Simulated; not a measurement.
**GeH₄ (singlet): wB97M-V, B2PLYP, RKS PBE0, RPA-PBE over a scan of the scale of all distances, 6-31G**

How well do these functionals follow the top wave-function level for GeH₄ (singlet) over a scan of the scale of all distances?

Program: an electronic-structure code, Gaussian basis. Level of theory: 6-31G, all electrons in the functionals, frozen cores in the correlation of double hybrids and RPA. These are calculated values, not measurements.

Plan: wB97M-V, B2PLYP, RKS PBE0, RPA-PBE, at 0.892; 1.000; 1.108; 1.304; 1.471; 1.750; 2.008; 2.405 (not every functional at every point).

19 further runs of the same task are left out: 1 for a mislabelled method, 1 for a known fault of the program, 11 that didn't finish, 6 set aside as unsound or not needed.

### 1 The system

The geometry derives from a PBE0/def2-TZVP stationary point (not a proven minimum). All distances are scaled together. No spin-orbit coupling is included. The filled d shell of Ge may be among the frozen orbitals whatever the setting's name suggests; the logs give the count.

5 atoms, charge 0, spin multiplicity 1.

Atoms are counted from 1 here; the program's logs count them from 0.

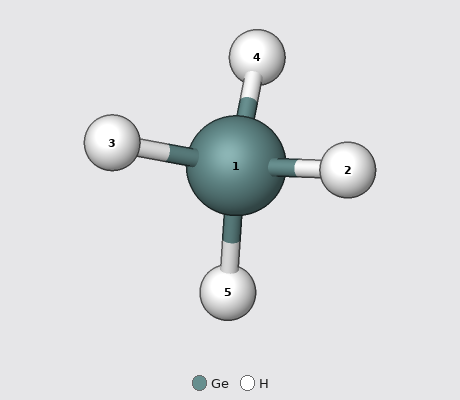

The structure; germanium teal, hydrogen white; atoms are numbered from 1 in the order of the file.

No dispersion term is added; wB97M-V holds VV10 nonlocal correlation.

The geometry shown and the zero of energy belong to the point 1.000. The yardstick, FCI, and other wave-function levels (R restricted, U unrestricted, valence and pair active spaces) come from earlier runs.

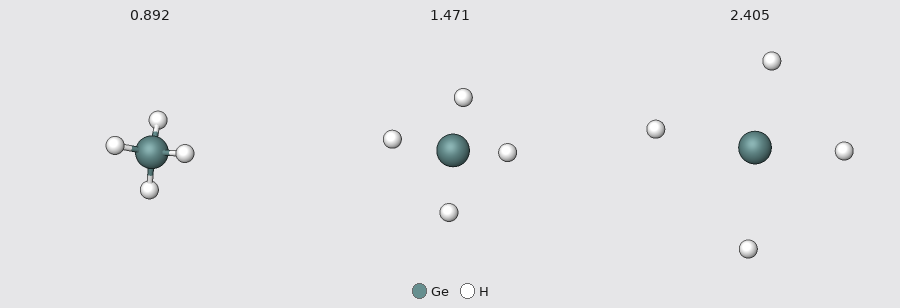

Three points of the scan; sticks are drawn by distance.

### 2 wB97M-V, 0.892

Input file in.yaml:

```yaml
crystal:
  periodic: [false, false, false]
  atoms:
    - {symbol: Ge, position_ang: [0.000000, 0.000000, 0.000000]}
    - {symbol: H, position_ang: [0.788817, 0.791381, 0.790354]}
    - {symbol: H, position_ang: [-0.791994, -0.788547, 0.790010]}
    - {symbol: H, position_ang: [-0.788372, 0.788986, -0.793188]}
    - {symbol: H, position_ang: [0.791549, -0.791820, -0.787176]}
basis:
  gaussian: {orbitals: 6-31G}
hamiltonian: {xc: {name: wB97M-V}}
output: {orbitals: {seedname: orbitals}}
```

The run is started by

```
$ dft run in.yaml --threads 1 --pin off --events-out ev --progress --plain --max-ram 2393MiB
```

The log of the run, cut to the lines that bear on the results:

```text
Functional definition: wB97M-V
  name "wB97M-V"
  cite "Mardirossian & Head-Gordon, J. Chem. Phys. 144, 214110 (2016) doi:10.1063/1.4952647"
  cite "Becke, J. Chem. Phys. 107, 8554 (1997) doi:10.1063/1.475007"
  cite "Vydrov & Van Voorhis, J. Chem. Phys. 133, 244103 (2010) doi:10.1063/1.3521275"
  # Of w^i u^j: cxij and so on, Table III.
[...]
  gx(w, u) = 1 - cx + cx01*u + cx10*w
  gss(w, u) = css00 + css04*u^4 + css10*w + css20*w^2 + css43*w^4*u^3
  gos(w, u) = cos00 + cos10*w + (cos20 + cos21*u)*w^2 + (cos60 + cos61*u)*w^6
[...]
      + integral(e_c_pw_mod_opposite_spin*gos(b97_w_opposite, b97_u_opposite)) + vv10(b, c)
378 factors; integrals over basis functions are off by at most 6.5e-4 eV
116 factors; integrals over basis functions are off by at most 3.6e-6 eV
[...]
mean field -56568.21194039 eV, -2078.8434454981 hartree, gradient 6.1e-6 eV, S^2 0.000000; 0 other end points of the search recorded, 0 dependent functions left out
reference -56568.21197975 eV, -2078.8434469444 hartree; 18, 18 occupied and 19, 19 virtual orbitals, 378 factors
Total energy: -56568.21197975 eV, -2078.8434469444 hartree
```

It took 2.7 s on 1 thread of Arm Neoverse V1, shared host.

### 3 wB97M-V, 1.000

Input file in.yaml:

```yaml
crystal:
  periodic: [false, false, false]
  atoms:
    - {symbol: Ge, position_ang: [0.000000, 0.000000, 0.000000]}
    - {symbol: H, position_ang: [0.884324, 0.887199, 0.886047]}
    - {symbol: H, position_ang: [-0.887886, -0.884021, 0.885661]}
    - {symbol: H, position_ang: [-0.883825, 0.884513, -0.889224]}
    - {symbol: H, position_ang: [0.887387, -0.887691, -0.882484]}
basis:
  gaussian: {orbitals: 6-31G}
hamiltonian: {xc: {name: wB97M-V}}
output: {orbitals: {seedname: orbitals}}
```

The command is unchanged.

The log of the run, cut to the lines that bear on the results:

```text
Functional definition: wB97M-V
  name "wB97M-V"
  cite "Mardirossian & Head-Gordon, J. Chem. Phys. 144, 214110 (2016) doi:10.1063/1.4952647"
  cite "Becke, J. Chem. Phys. 107, 8554 (1997) doi:10.1063/1.475007"
  cite "Vydrov & Van Voorhis, J. Chem. Phys. 133, 244103 (2010) doi:10.1063/1.3521275"
  # Of w^i u^j: cxij and so on, Table III.
[...]
  gx(w, u) = 1 - cx + cx01*u + cx10*w
[...]
378 factors; integrals over basis functions are off by at most 4.6e-4 eV
116 factors; integrals over basis functions are off by at most 5.9e-6 eV
[...]
mean field -56569.34952822 eV, -2078.8852510800 hartree, gradient 1.3e-5 eV, S^2 0.000000; 0 other end points of the search recorded, 0 dependent functions left out
reference -56569.34956778 eV, -2078.8852525336 hartree; 18, 18 occupied and 19, 19 virtual orbitals, 378 factors
Total energy: -56569.34956778 eV, -2078.8852525336 hartree
```

Wall time 3 s (1 thread of Arm Neoverse V1, shared host).

### 4 wB97M-V, 1.108

Input file in.yaml:

```yaml
crystal:
  periodic: [false, false, false]
  atoms:
    - {symbol: Ge, position_ang: [0.000000, 0.000000, 0.000000]}
    - {symbol: H, position_ang: [0.979831, 0.983016, 0.981740]}
    - {symbol: H, position_ang: [-0.983777, -0.979495, 0.981313]}
    - {symbol: H, position_ang: [-0.979278, 0.980040, -0.985260]}
    - {symbol: H, position_ang: [0.983225, -0.983562, -0.977792]}
basis:
  gaussian: {orbitals: 6-31G}
hamiltonian: {xc: {name: wB97M-V}}
output: {orbitals: {seedname: orbitals}}
```

The command is unchanged.

The log of the run:

```text
Functional definition: wB97M-V
  name "wB97M-V"
  cite "Mardirossian & Head-Gordon, J. Chem. Phys. 144, 214110 (2016) doi:10.1063/1.4952647"
  cite "Becke, J. Chem. Phys. 107, 8554 (1997) doi:10.1063/1.475007"
  cite "Vydrov & Van Voorhis, J. Chem. Phys. 133, 244103 (2010) doi:10.1063/1.3521275"
  # Of w^i u^j: cxij and so on, Table III.
  parameter omega = 0.3/bohr
  parameter cx = 0.15
  parameter cx01 = 1.007
  parameter cx10 = 0.259
  parameter css00 = 0.443
  parameter css04 = -1.437
  parameter css10 = -4.535
  parameter css20 = -3.390
  parameter css43 = 4.278
  parameter cos00 = 1.000
  parameter cos10 = 1.358
  parameter cos20 = 2.924
  parameter cos21 = -8.812
  parameter cos60 = -1.390
  parameter cos61 = 9.142
  parameter b = 6.0
  parameter c = 0.01
  gx(w, u) = 1 - cx + cx01*u + cx10*w
  gss(w, u) = css00 + css04*u^4 + css10*w + css20*w^2 + css43*w^4*u^3
  gos(w, u) = cos00 + cos10*w + (cos20 + cos21*u)*w^2 + (cos60 + cos61*u)*w^6
  exchange = spin_sum(e_x_unif_sr(omega)*gx(b97_w, b97_u_x)) + cx*exact_x_sr(omega) + exact_x_lr(omega)
  correlation = spin_sum(e_c_pw_mod_same_spin*gss(b97_w, b97_u_same))
      + integral(e_c_pw_mod_opposite_spin*gos(b97_w_opposite, b97_u_opposite)) + vv10(b, c)
378 factors; integrals over basis functions are off by at most 3.4e-4 eV
116 factors; integrals over basis functions are off by at most 1.1e-5 eV
mean field evaluation 1: about -56568.4370 eV, gradient 8.6e0 eV
mean field evaluation 2: about -56568.5370 eV, gradient 6.8e0 eV
mean field evaluation 4: about -56568.5719 eV, gradient 6.0e-1 eV
mean field evaluation 8: about -56568.5800 eV, gradient 1.5e-2 eV
mean field -56568.58002742 eV, -2078.8569724468 hartree, gradient 1.9e-5 eV, S^2 0.000000; 0 other end points of the search recorded, 0 dependent functions left out
reference -56568.58006749 eV, -2078.8569739195 hartree; 18, 18 occupied and 19, 19 virtual orbitals, 378 factors
Total energy: -56568.58006749 eV, -2078.8569739195 hartree
```

Wall time 3 s (1 thread of Arm Neoverse V1, shared host).

From 1.000: +74.2 kJ/mol.

### 5 wB97M-V, 1.304

Input file in.yaml:

```yaml
crystal:
  periodic: [false, false, false]
  atoms:
    - {symbol: Ge, position_ang: [0.000000, 0.000000, 0.000000]}
    - {symbol: H, position_ang: [1.153158, 1.156907, 1.155405]}
    - {symbol: H, position_ang: [-1.157803, -1.152763, 1.154902]}
    - {symbol: H, position_ang: [-1.152508, 1.153405, -1.159548]}
    - {symbol: H, position_ang: [1.157153, -1.157549, -1.150759]}
basis:
  gaussian: {orbitals: 6-31G}
hamiltonian: {xc: {name: wB97M-V}}
output: {forces: true, orbitals: {seedname: orbitals}}
```

The command is unchanged.

The log of the run:

```text
Functional definition: wB97M-V
  name "wB97M-V"
  cite "Mardirossian & Head-Gordon, J. Chem. Phys. 144, 214110 (2016) doi:10.1063/1.4952647"
  cite "Becke, J. Chem. Phys. 107, 8554 (1997) doi:10.1063/1.475007"
  cite "Vydrov & Van Voorhis, J. Chem. Phys. 133, 244103 (2010) doi:10.1063/1.3521275"
  # Of w^i u^j: cxij and so on, Table III.
  parameter omega = 0.3/bohr
  parameter cx = 0.15
  parameter cx01 = 1.007
  parameter cx10 = 0.259
  parameter css00 = 0.443
  parameter css04 = -1.437
  parameter css10 = -4.535
  parameter css20 = -3.390
  parameter css43 = 4.278
  parameter cos00 = 1.000
  parameter cos10 = 1.358
  parameter cos20 = 2.924
  parameter cos21 = -8.812
  parameter cos60 = -1.390
  parameter cos61 = 9.142
  parameter b = 6.0
  parameter c = 0.01
  gx(w, u) = 1 - cx + cx01*u + cx10*w
  gss(w, u) = css00 + css04*u^4 + css10*w + css20*w^2 + css43*w^4*u^3
  gos(w, u) = cos00 + cos10*w + (cos20 + cos21*u)*w^2 + (cos60 + cos61*u)*w^6
  exchange = spin_sum(e_x_unif_sr(omega)*gx(b97_w, b97_u_x)) + cx*exact_x_sr(omega) + exact_x_lr(omega)
  correlation = spin_sum(e_c_pw_mod_same_spin*gss(b97_w, b97_u_same))
      + integral(e_c_pw_mod_opposite_spin*gos(b97_w_opposite, b97_u_opposite)) + vv10(b, c)
378 factors; integrals over basis functions are off by at most 3.9e-4 eV
116 factors; integrals over basis functions are off by at most 2.4e-5 eV
mean field evaluation 1: about -56565.1017 eV, gradient 8.7e0 eV
mean field evaluation 2: about -56565.2267 eV, gradient 7.5e0 eV
mean field evaluation 4: about -56565.2840 eV, gradient 6.4e-1 eV
mean field evaluation 8: about -56565.2804 eV, gradient 3.0e-2 eV
mean field -56565.28040109 eV, -2078.7357134161 hartree, gradient 6.7e-5 eV, S^2 0.000000; 0 other end points of the search recorded, 0 dependent functions left out
the calculation of the forces begins
reference -56565.28044216 eV, -2078.7357149254 hartree; 18, 18 occupied and 19, 19 virtual orbitals, 378 factors
Total energy: -56565.28044216 eV, -2078.7357149254 hartree
Atom 0 at     0.000000     0.000000     0.000000 Å, force    -0.000000     0.000000    -0.000002 eV/Å
Atom 1 at     1.153158     1.156907     1.155405 Å, force    -1.799066    -1.804915    -1.802572 eV/Å
Atom 2 at    -1.157803    -1.152763     1.154902 Å, force     1.806313     1.798450    -1.801786 eV/Å
Atom 3 at    -1.152508     1.153405    -1.159548 Å, force     1.798053    -1.799453     1.809036 eV/Å
Atom 4 at     1.157153    -1.157549    -1.150759 Å, force    -1.805300     1.805918     1.795324 eV/Å
Dipole moment:    -0.000000     0.000000     0.000002 e Å
```

It took 4 s on 1 thread of Arm Neoverse V1, shared host.

From 1.000: +392.6 kJ/mol.

### 6 wB97M-V, 1.471

Input file in.yaml:

```yaml
crystal:
  periodic: [false, false, false]
  atoms:
    - {symbol: Ge, position_ang: [0.000000, 0.000000, 0.000000]}
    - {symbol: H, position_ang: [1.300840, 1.305069, 1.303375]}
    - {symbol: H, position_ang: [-1.306080, -1.300395, 1.302808]}
    - {symbol: H, position_ang: [-1.300107, 1.301119, -1.308049]}
    - {symbol: H, position_ang: [1.305347, -1.305793, -1.298134]}
basis:
  gaussian: {orbitals: 6-31G}
magnetization: {spin_polarized: true, initial_magnetization: 0}
hamiltonian: {xc: {name: wB97M-V}}
output: {orbitals: {seedname: orbitals}}
```

Launched as before.

The log of the run:

```text
Functional definition: wB97M-V
  name "wB97M-V"
  cite "Mardirossian & Head-Gordon, J. Chem. Phys. 144, 214110 (2016) doi:10.1063/1.4952647"
  cite "Becke, J. Chem. Phys. 107, 8554 (1997) doi:10.1063/1.475007"
  cite "Vydrov & Van Voorhis, J. Chem. Phys. 133, 244103 (2010) doi:10.1063/1.3521275"
  # Of w^i u^j: cxij and so on, Table III.
  parameter omega = 0.3/bohr
  parameter cx = 0.15
  parameter cx01 = 1.007
  parameter cx10 = 0.259
  parameter css00 = 0.443
  parameter css04 = -1.437
  parameter css10 = -4.535
  parameter css20 = -3.390
  parameter css43 = 4.278
  parameter cos00 = 1.000
  parameter cos10 = 1.358
  parameter cos20 = 2.924
  parameter cos21 = -8.812
  parameter cos60 = -1.390
  parameter cos61 = 9.142
  parameter b = 6.0
  parameter c = 0.01
  gx(w, u) = 1 - cx + cx01*u + cx10*w
  gss(w, u) = css00 + css04*u^4 + css10*w + css20*w^2 + css43*w^4*u^3
  gos(w, u) = cos00 + cos10*w + (cos20 + cos21*u)*w^2 + (cos60 + cos61*u)*w^6
  exchange = spin_sum(e_x_unif_sr(omega)*gx(b97_w, b97_u_x)) + cx*exact_x_sr(omega) + exact_x_lr(omega)
  correlation = spin_sum(e_c_pw_mod_same_spin*gss(b97_w, b97_u_same))
      + integral(e_c_pw_mod_opposite_spin*gos(b97_w_opposite, b97_u_opposite)) + vv10(b, c)
386 factors; integrals over basis functions are off by at most 3.5e-4 eV
117 factors; integrals over basis functions are off by at most 2.1e-5 eV
mean field evaluation 1: about -56561.8311 eV, gradient 6.5e0 eV
mean field evaluation 2: about -56561.9837 eV, gradient 6.1e0 eV
mean field evaluation 4: about -56562.0876 eV, gradient 5.2e-1 eV
mean field evaluation 8: about -56562.0930 eV, gradient 3.1e-2 eV
mean field evaluation 16: about -56561.4888 eV, gradient 3.3e0 eV
mean field -56562.09299859 eV, -2078.6185785346 hartree, gradient 4.0e-6 eV, S^2 0.000000; 3 other end points of the search recorded, 0 dependent functions left out
reference -56562.09304016 eV, -2078.6185800621 hartree; 18, 18 occupied and 19, 19 virtual orbitals, 386 factors
Total energy: -56562.09304016 eV, -2078.6185800621 hartree
```

Run time: 9 s. Hardware: 1 thread of Arm Neoverse V1, shared host.

From the report: ⟨S²⟩ of the determinant 0.000 (pure singlet: 0.00).

From 1.000: +700.1 kJ/mol.

### 7 wB97M-V, 1.750

Input file in.yaml:

```yaml
crystal:
  periodic: [false, false, false]
  atoms:
    - {symbol: Ge, position_ang: [0.000000, 0.000000, 0.000000]}
    - {symbol: H, position_ang: [1.547567, 1.552598, 1.550582]}
    - {symbol: H, position_ang: [-1.553800, -1.547036, 1.549907]}
    - {symbol: H, position_ang: [-1.546694, 1.547898, -1.556142]}
    - {symbol: H, position_ang: [1.552928, -1.553459, -1.544347]}
basis:
  gaussian: {orbitals: 6-31G}
magnetization: {spin_polarized: true, initial_magnetization: 0}
hamiltonian: {xc: {name: wB97M-V}}
output: {orbitals: {seedname: orbitals}}
```

Same command.

The log of the run:

```text
Functional definition: wB97M-V
  name "wB97M-V"
  cite "Mardirossian & Head-Gordon, J. Chem. Phys. 144, 214110 (2016) doi:10.1063/1.4952647"
  cite "Becke, J. Chem. Phys. 107, 8554 (1997) doi:10.1063/1.475007"
  cite "Vydrov & Van Voorhis, J. Chem. Phys. 133, 244103 (2010) doi:10.1063/1.3521275"
  # Of w^i u^j: cxij and so on, Table III.
  parameter omega = 0.3/bohr
  parameter cx = 0.15
  parameter cx01 = 1.007
  parameter cx10 = 0.259
  parameter css00 = 0.443
  parameter css04 = -1.437
  parameter css10 = -4.535
  parameter css20 = -3.390
  parameter css43 = 4.278
  parameter cos00 = 1.000
  parameter cos10 = 1.358
  parameter cos20 = 2.924
  parameter cos21 = -8.812
  parameter cos60 = -1.390
  parameter cos61 = 9.142
  parameter b = 6.0
  parameter c = 0.01
  gx(w, u) = 1 - cx + cx01*u + cx10*w
  gss(w, u) = css00 + css04*u^4 + css10*w + css20*w^2 + css43*w^4*u^3
  gos(w, u) = cos00 + cos10*w + (cos20 + cos21*u)*w^2 + (cos60 + cos61*u)*w^6
  exchange = spin_sum(e_x_unif_sr(omega)*gx(b97_w, b97_u_x)) + cx*exact_x_sr(omega) + exact_x_lr(omega)
  correlation = spin_sum(e_c_pw_mod_same_spin*gss(b97_w, b97_u_same))
      + integral(e_c_pw_mod_opposite_spin*gos(b97_w_opposite, b97_u_opposite)) + vv10(b, c)
394 factors; integrals over basis functions are off by at most 4.1e-4 eV
114 factors; integrals over basis functions are off by at most 2.1e-5 eV
mean field evaluation 1: about -56556.9139 eV, gradient 7.8e0 eV
mean field evaluation 2: about -56557.1249 eV, gradient 8.6e0 eV
mean field evaluation 4: about -56557.5116 eV, gradient 7.4e-1 eV
mean field evaluation 8: about -56557.5160 eV, gradient 3.1e-2 eV
mean field evaluation 16: about -56557.5161 eV, gradient 2.8e-5 eV
mean field evaluation 32: about -56558.6003 eV, gradient 8.0e-1 eV
mean field evaluation 64: about -56558.6502 eV, gradient 5.3e-5 eV
mean field evaluation 96: about -56557.5161 eV, gradient 2.2e-3 eV
mean field evaluation 128: about -56558.5614 eV, gradient 8.8e-1 eV
mean field -56558.65019308 eV, -2078.4920577658 hartree, gradient 7.5e-6 eV, S^2 1.693661; 11 other end points of the search recorded, 0 dependent functions left out
reference -56558.65023465 eV, -2078.4920592934 hartree; 18, 18 occupied and 19, 19 virtual orbitals, 394 factors
Total energy: -56558.65023465 eV, -2078.4920592934 hartree
```

Run time: 30 s. Hardware: 1 thread of Arm Neoverse V1, shared host.

From the report: ⟨S²⟩ of the determinant 1.694 (pure singlet: 0.00). The determinant is far from a pure spin state, so its energy mixes those of several spin states (harmless only where they are near-degenerate, as at dissociation).

From 1.000: +1032.3 kJ/mol.

### 8 wB97M-V, 2.008

Input file in.yaml:

```yaml
crystal:
  periodic: [false, false, false]
  atoms:
    - {symbol: Ge, position_ang: [0.000000, 0.000000, 0.000000]}
    - {symbol: H, position_ang: [1.775722, 1.781495, 1.779182]}
    - {symbol: H, position_ang: [-1.782875, -1.775114, 1.778408]}
    - {symbol: H, position_ang: [-1.774721, 1.776102, -1.785562]}
    - {symbol: H, position_ang: [1.781874, -1.782483, -1.772028]}
basis:
  gaussian: {orbitals: 6-31G}
magnetization: {spin_polarized: true, initial_magnetization: 0}
hamiltonian: {xc: {name: wB97M-V}}
output: {orbitals: {seedname: orbitals}}
```

The command is unchanged.

The log of the run:

```text
Functional definition: wB97M-V
  name "wB97M-V"
  cite "Mardirossian & Head-Gordon, J. Chem. Phys. 144, 214110 (2016) doi:10.1063/1.4952647"
  cite "Becke, J. Chem. Phys. 107, 8554 (1997) doi:10.1063/1.475007"
  cite "Vydrov & Van Voorhis, J. Chem. Phys. 133, 244103 (2010) doi:10.1063/1.3521275"
  # Of w^i u^j: cxij and so on, Table III.
  parameter omega = 0.3/bohr
  parameter cx = 0.15
  parameter cx01 = 1.007
  parameter cx10 = 0.259
  parameter css00 = 0.443
  parameter css04 = -1.437
  parameter css10 = -4.535
  parameter css20 = -3.390
  parameter css43 = 4.278
  parameter cos00 = 1.000
  parameter cos10 = 1.358
  parameter cos20 = 2.924
  parameter cos21 = -8.812
  parameter cos60 = -1.390
  parameter cos61 = 9.142
  parameter b = 6.0
  parameter c = 0.01
  gx(w, u) = 1 - cx + cx01*u + cx10*w
  gss(w, u) = css00 + css04*u^4 + css10*w + css20*w^2 + css43*w^4*u^3
  gos(w, u) = cos00 + cos10*w + (cos20 + cos21*u)*w^2 + (cos60 + cos61*u)*w^6
  exchange = spin_sum(e_x_unif_sr(omega)*gx(b97_w, b97_u_x)) + cx*exact_x_sr(omega) + exact_x_lr(omega)
  correlation = spin_sum(e_c_pw_mod_same_spin*gss(b97_w, b97_u_same))
      + integral(e_c_pw_mod_opposite_spin*gos(b97_w_opposite, b97_u_opposite)) + vv10(b, c)
394 factors; integrals over basis functions are off by at most 4.5e-4 eV
114 factors; integrals over basis functions are off by at most 2.0e-5 eV
mean field evaluation 1: about -56552.8159 eV, gradient 1.0e1 eV
mean field evaluation 2: about -56552.3299 eV, gradient 1.6e1 eV
mean field evaluation 4: about -56554.3576 eV, gradient 3.6e-1 eV
mean field evaluation 8: about -56554.3499 eV, gradient 1.7e-2 eV
mean field evaluation 16: about -56554.3499 eV, gradient 3.7e-5 eV
mean field evaluation 32: about -56557.5489 eV, gradient 1.3e-5 eV
mean field evaluation 64: about -56557.5486 eV, gradient 8.3e-2 eV
mean field evaluation 96: about -56557.5489 eV, gradient 4.6e-4 eV
mean field evaluation 128: about -56557.0748 eV, gradient 2.4e0 eV
mean field evaluation 160: about -56557.5267 eV, gradient 5.0e-1 eV
mean field -56557.54894885 eV, -2078.4515877866 hartree, gradient 1.1e-5 eV, S^2 2.443708; 13 other end points of the search recorded, 0 dependent functions left out
reference -56557.54899090 eV, -2078.4515893321 hartree; 18, 18 occupied and 19, 19 virtual orbitals, 394 factors
Total energy: -56557.54899090 eV, -2078.4515893321 hartree
```

It took 37 s on 1 thread of Arm Neoverse V1, shared host.

From the report: ⟨S²⟩ of the determinant 2.444 (pure singlet: 0.00). The determinant is far from a pure spin state, so its energy mixes those of several spin states (harmless only where they are near-degenerate, as at dissociation).

From 1.000: +1138.6 kJ/mol.

(Continued in part 2 of 3.)
